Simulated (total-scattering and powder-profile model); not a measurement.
# Small-angle scattering by a nanoparticle of C₅H₄IN

A sphere 2 nm across, with 316 atoms, was cut from crystalline C₅H₄IN, and its scattering of X-rays was summed over all pairs of atoms. It lies in vacuum.

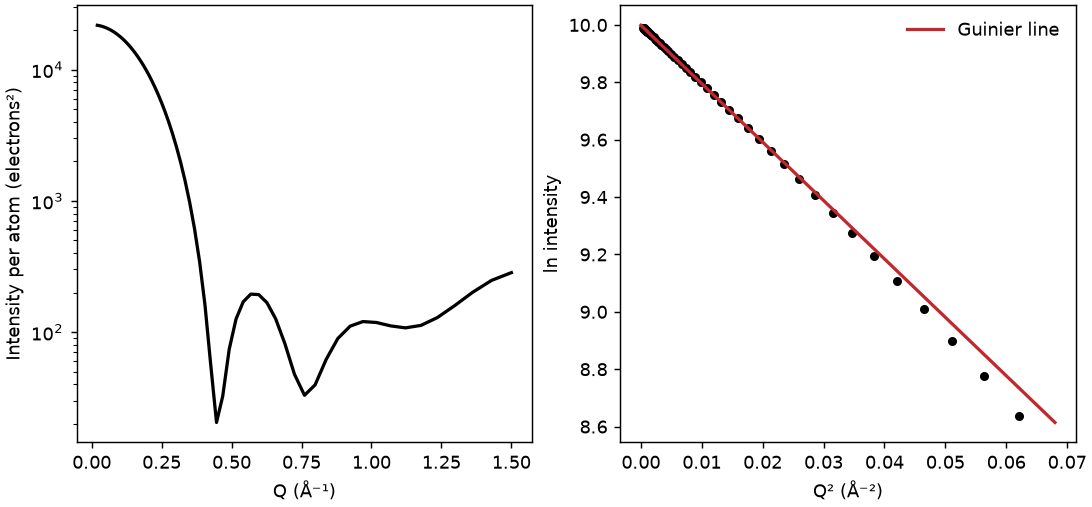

At small Q the intensity follows exp(−Q²R_g²/3). The slope of ln I against Q² is −20.4 Å², so R_g = √(3 × 20.4) = 7.8 Å; the atoms' positions give 7.7 Å. For a smooth sphere R_g = √(3/5) R, 7.7 Å for the radius of 10 Å. The first minimum, at 0.45 Å⁻¹, tells the size too: a sphere has it where QR = 4.49, so R = 10.0 Å.

Values given without a source come from calculations.
